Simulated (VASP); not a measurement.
# How the atoms sit in CoO

CoO, cubic, space group Fm3̄m (No. 225); a = 4.229 Å. This is the relaxed structure, by r²SCAN in VASP.

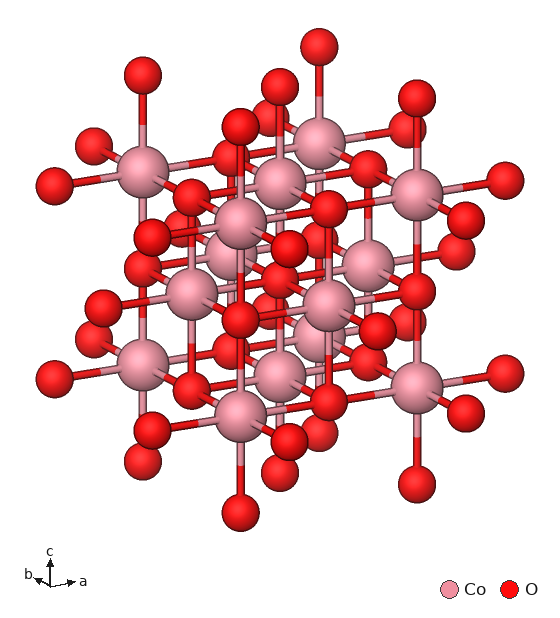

Atoms beyond the cell are drawn where they complete the neighbours of those inside.

## Questions

1. How many O atoms surround each Co, and how are they arranged?
2. And seen from O: to which atoms is it bound?
3. Which formula do these two numbers give?

## Answers

1. Six O, at the corners of a regular octahedron, 2.11 Å away.
2. To six Co.
3. Each Co has 6 bonds to O and each O has 6 to Co, so there is 6/6 = 1 O for each Co: CoO.

The run (VASP, cell relaxation, r2SCAN, spin-polarised, CoO, 4 atoms, k-mesh 11×11×11, cutoff 520 eV) took 8.1 min on 4 MPI ranks of Intel Xeon Platinum 8259CL at 2.50GHz (Skylake/Cascade Lake), shared host.
